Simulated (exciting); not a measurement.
# Nb2O5: the Nb L₃ edge from the Bethe–Salpeter equation, part 3 of 3

Aim: the Nb L₃ absorption edge of Nb2O5 with the electron–hole interaction treated explicitly, and what each term of the kernel does.

exciting sodium; X-ray absorption, core-level Bethe-Salpeter equation, exchange and statically screened direct term, Tamm-Dancoff, all-electron LAPW+lo LDA.

So far. Step 5 (Independent particles): Maxima (height): 2.4 eV (0.65), 5.2 eV (0.46) and 22.0 eV (0.11). The spectrum differs from the singlet run by 95 % r.m.s. Moving the earlier curve by +4.3 eV leaves 25 %. The highest maximum lies at 2.4 eV (0.65), against -2.3 eV (1.00). Step 6 (Exchange alone): Maxima (height): 2.4 eV (0.65), 5.2 eV (0.46) and 22.0 eV (0.11). The spectrum is that of the independent-particle run within 1 %.

**8. Ground state with other settings**

Level of this step: all-electron LAPW+lo DFT, LDA, ZORA valence, Dirac core, self-consistent field (exciting).

In this try the input is made faulty on purpose, to show what that does.

input.xml

```
<input>
  <title>Nb2O5</title>
  <structure speciespath="." autormt="false" epslat="1.0e-5">
    <crystal>
      <basevect>12.2902925614 -3.6460605360 0.0000000000</basevect>
      <basevect>12.2902925614 3.6460605360 0.0000000000</basevect>
      <basevect>-0.1111951142 0.0000000000 7.5932726273</basevect>
    </crystal>
    <species speciesfile="Nb.xml" rmt="1.911">
      <atom coord="0.1465210200 0.1465210200 0.0680607200"/>
      <atom coord="0.8534789800 0.8534789800 0.9319392800"/>
    </species>
    <species speciesfile="O.xml" rmt="1.386">
      <atom coord="0.3148983800 0.3148983800 0.9945679700"/>
      <atom coord="0.6851016200 0.6851016200 0.0054320300"/>
      <atom coord="0.0000000000 0.0000000000 0.0000000000"/>
      <atom coord="0.1490380000 0.1490380000 0.5156265500"/>
      <atom coord="0.8509620000 0.8509620000 0.4843734500"/>
    </species>
  </structure>
  <groundstate do="fromscratch" xctype="LDA_PW" ngridk="4 4 3" rgkmax="4.5" gmaxvr="14" nempty="8" swidth="0.001" maxscl="100" epsengy="1e-5"/>
</input>
```

SPECIES.xml, added lines

```
<lo l="L">  <!-- L = 0, 1, 2 -->
  <wf matchingOrder="0" trialEnergy="0.1500" searchE="false"/>
  <wf matchingOrder="1" trialEnergy="0.1500" searchE="false"/>
  <wf matchingOrder="0" trialEnergy="0.9000" searchE="false"/>
</lo>
```

Run with:

```
$ OMP_NUM_THREADS=1 mpirun -n 4 exciting
```

Numbers of over 12 decimals in the logs are rounded to 6 here.

What it wrote:

```text
EXCITING SODIUM started
********************************************************************************
* Ground-state run starting from atomic densities                              *
********************************************************************************
+ Starting initialization                                                      +
[... lattice and species ...]
 Spin treatment                             :    spin-unpolarised
 Number of Bravais lattice symmetries       :       4
[...]
valence-band maximum at   10      0.5000  0.0000  0.3333
     conduction-band minimum at    7      0.5000  0.5000  0.0000
+ Self-consistent loop stopped                                                 +
 STATE.OUT is written
********************************************************************************
* Groundstate module stopped                                                   *
********************************************************************************
 Total time spent (seconds)                 :        81.08
| EXCITING SODIUM stopped                                                      =
[key lines of the parts left out:]
Total energy                               :     -8006.77194230
Fermi energy                               :         0.15482420
```

It took 82 s on 4 MPI ranks of Arm Neoverse V2, shared host.

Against the second ground state the total energy moves by 1876 meV an atom and the gap by 0.03 eV.

**9. A changed run**

Changes to input.xml since step 8:

```diff
@@ -20,3 +20,19 @@
   </structure>
-  <groundstate do="fromscratch" xctype="LDA_PW" ngridk="4 4 3" rgkmax="4.5" gmaxvr="14" nempty="8" swidth="0.001" maxscl="100" epsengy="1e-5"/>
+  <groundstate do="skip" xctype="LDA_PW" ngridk="4 4 3" rgkmax="4.5" gmaxvr="14" nempty="8" swidth="0.001" maxscl="100" epsengy="1e-5"/>
+  <xs xstype="BSE" ngridk="3 3 3" ngridq="3 3 3" vkloff="0.097 0.273 0.493" rgkmax="4.5" nempty="49" gqmax="3" lmaxapwwf="5" lmaxemat="3" broad="0.03050" tevout="true">
+    <energywindow intv="84.648 86.265" points="439"/>
+    <screening screentype="full" nempty="75"/>
+    <BSE xas="true" xasspecies="1" xasatom="1" xasedge="L3" bsetype="singlet" nstlxas="1 45"/>
+    <qpointset>
+      <qpoint>0 0 0</qpoint>
+    </qpointset>
+    <plan>
+      <doonly task="xsgeneigvec"/>
+      <doonly task="writepmatxs"/>
+      <doonly task="scrgeneigvec"/>
+      <doonly task="scrwritepmat"/>
+      <doonly task="screen"/>
+      <doonly task="scrcoulint"/>
+    </plan>
+  </xs>
 </input>
```

input.xml for the exchange start (cutoff and plan only)

```
  gqmax="2"
  <plan>
    <doonly task="exccoulint"/>
  </plan>
```

input.xml for the last start (plan only)

```
  <plan>
    <doonly task="bse"/>
  </plan>
```

Run with:

```
$ OMP_NUM_THREADS=1 mpirun -n 4 exciting
$ OMP_NUM_THREADS=1 mpirun -n 4 exciting
$ OMP_NUM_THREADS=4 exciting
```

What it wrote:

```text
| EXCITING SODIUM started for task xsgeneigvec ( 301)                          =
One-shot GS runs for BSE calculations
One-shot GS runs for k+qmt/2 grids
Info(xsgeneigvec): Generating eigenvectors for Q-point      1
Info(xsgeneigvec): Generation of eigenvectors finished
| EXCITING SODIUM started for task writepmatxs ( 320)                          =
Info(writepmatxs): Momentum matrix elements finished
| EXCITING SODIUM started for task scrgeneigvec ( 401)                         =
One-shot GS runs for BSE calculations
One-shot GS runs for k+qmt/2 grids
[...]
Info(setup_bse_block): Setting up RR part of hamiltonian
Info(setup_bse_block): Singlet spin state
Info(bse): Diagonalizing RR Hamiltonian (TDA)
Info(bse): Invoking Lapack routine ZHEEVR
      4860 eigen solutions found in the interval:
         i1=       1 i2=    4860
Info(bse): Writing excition energies and oscillator strengths to text file.
Info(makespectrum_dist): Making spectrum using formula for coupling with time reversed AR basis.
Info(makespectrum_dist): Using formalism for vanishing momentum transfer.
Info(writederived): Writing quantities derived from the macroscopic dielectric function.
Info(bselauncher): Spectrum finished for iqmt=  1
Info(bselauncher): All done for BSE type singlet
```

Run time: 15 min. Hardware: 4 MPI ranks.

The input has a fault: the basis cutoff rgkmax is far too low. Against the singlet run the r.m.s. difference is 21 %. Moving the earlier curve by +0.4 eV leaves 2 %. The highest maximum lies at -1.8 eV (0.99), against -2.3 eV (1.00). The first bright state moves from -2.70 to -2.28 eV. The lowest bare transition of this run lies at 0.89 eV, against 0.46. A small basis shifts bands and core levels against each other.

```tsv
E (eV)	first run	this run
-8.0	0.03	0.03
-7.0	0.04	0.04
-6.0	0.06	0.05
-5.0	0.11	0.09
-4.0	0.24	0.16
-3.0	0.67	0.42
-2.0	0.96	0.95
-1.0	0.59	0.68
0.0	0.57	0.60
1.0	0.51	0.54
2.0	0.32	0.40
3.0	0.16	0.21
4.0	0.11	0.13
5.0	0.08	0.09
6.0	0.06	0.07
7.0	0.06	0.06
8.0	0.05	0.05
9.0	0.06	0.05
10.0	0.06	0.06
11.0	0.06	0.06
12.0	0.07	0.06
13.0	0.08	0.07
14.0	0.08	0.08
15.0	0.08	0.08
16.0	0.08	0.08
17.0	0.08	0.08
18.0	0.08	0.08
19.0	0.07	0.07
20.0	0.07	0.07
21.0	0.07	0.07
22.0	0.06	0.07
23.0	0.05	0.06
24.0	0.05	0.05
```

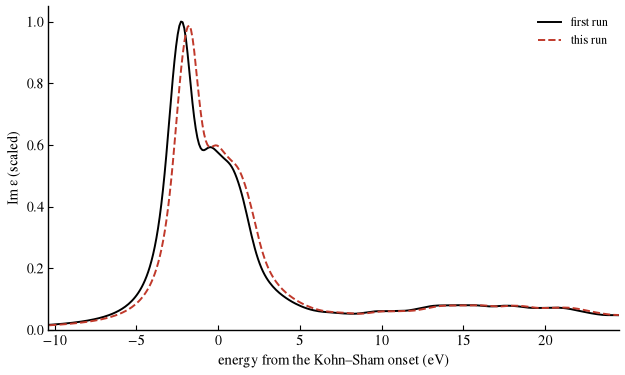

This run beside the first singlet run.

**10. From independent particles to the full kernel**

```tsv
level	curve passes 0.15 (eV)	highest maximum (eV)	its height
IP	-0.5	2.4	0.65
RPA	-0.5	2.4	0.65
singlet	-4.5	-2.3	1.00
```

```tsv
E (eV)	IP	RPA	singlet
-8.0	0.01	0.01	0.03
-7.0	0.01	0.01	0.04
-6.0	0.02	0.02	0.06
-5.0	0.02	0.02	0.11
-4.0	0.03	0.03	0.24
-3.0	0.04	0.04	0.67
-2.0	0.06	0.06	0.96
-1.0	0.10	0.10	0.59
0.0	0.24	0.24	0.57
1.0	0.49	0.49	0.51
2.0	0.63	0.63	0.32
3.0	0.62	0.62	0.16
4.0	0.48	0.48	0.11
5.0	0.45	0.45	0.08
6.0	0.39	0.39	0.06
7.0	0.23	0.23	0.06
8.0	0.17	0.17	0.05
9.0	0.12	0.12	0.06
10.0	0.11	0.11	0.06
11.0	0.09	0.09	0.06
12.0	0.08	0.08	0.07
13.0	0.09	0.09	0.08
14.0	0.10	0.10	0.08
15.0	0.10	0.10	0.08
16.0	0.10	0.10	0.08
17.0	0.10	0.10	0.08
18.0	0.11	0.11	0.08
19.0	0.11	0.11	0.07
20.0	0.10	0.10	0.07
21.0	0.11	0.11	0.07
22.0	0.11	0.11	0.06
23.0	0.10	0.10	0.05
24.0	0.09	0.09	0.05
```

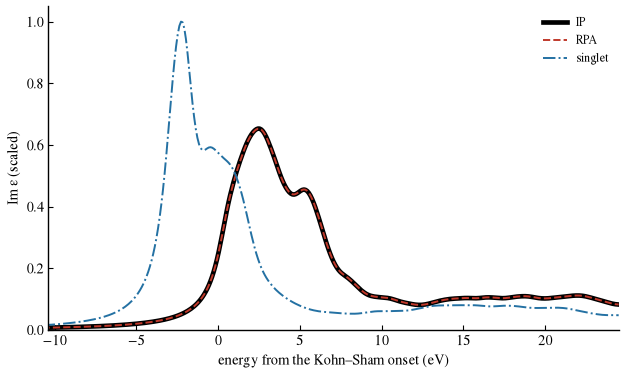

The spectrum at each level.

**11. Summary of results**

| Item | Value |
| --- | --- |
| absorber and edge | Nb L₃, atom 1 |
| surroundings | 1 O at 1.80 Å, 1 O at 1.92 Å, 2 O at 2.01 Å and 2 O at 2.21 Å (distorted octahedral, site symmetry m) |
| first bright state | -2.70 eV from the Kohn–Sham onset, on this mesh |
| highest maximum | -2.3 eV |
| cost of the BSE run | 22 min on 4 MPI ranks of Arm Neoverse V2, shared host; the last task ran on as many threads |

Is a core exciton bound? Yes on this mesh: the first bright state (over 5 % of the brightest) lies at -2.70 eV from the Kohn–Sham onset and at -3.17 eV from the lowest bare transition of its own mesh. Exchange alone changes the independent-particle spectrum by 0.1 % r.m.s. A mesh of 27 points doesn't converge binding energies, and fine structure above the first lines is partly noise of the mesh. Exchange and the short-range direct term aren't converged in the kernel cutoff. The zero comes from the unshifted 4×4×3 ground-state mesh; it is exact only where the band minimum lies on that mesh. The conduction states carry no spin here, so the exchange coupling to the spinor core hole is only partly held. This core level is treated alone, with no coupling to its spin–orbit partner. The Kohn–Sham onset, 2315 eV, is no photon energy (tabulated edge of the element: 2371 eV): the scale needs a rigid shift. No quasiparticle correction widens the gap or stretches the bands. Vibrations and energy-dependent lifetimes are left out. The structure is a Materials Project entry, computed there, and may be a hypothetical form.

[Banner, clock and machine lines of the logs are left out without a mark of their own.]

[Logs are printed without paths, hosts, clocks, repeated set-up lines and the standing remarks that a program may print on its own settings, such as how far it seeks lower states.]

[Hosts, paths, dates, database ids (printed as entryN), source tags and the programs' standing remarks are cut or masked in the printed files.]
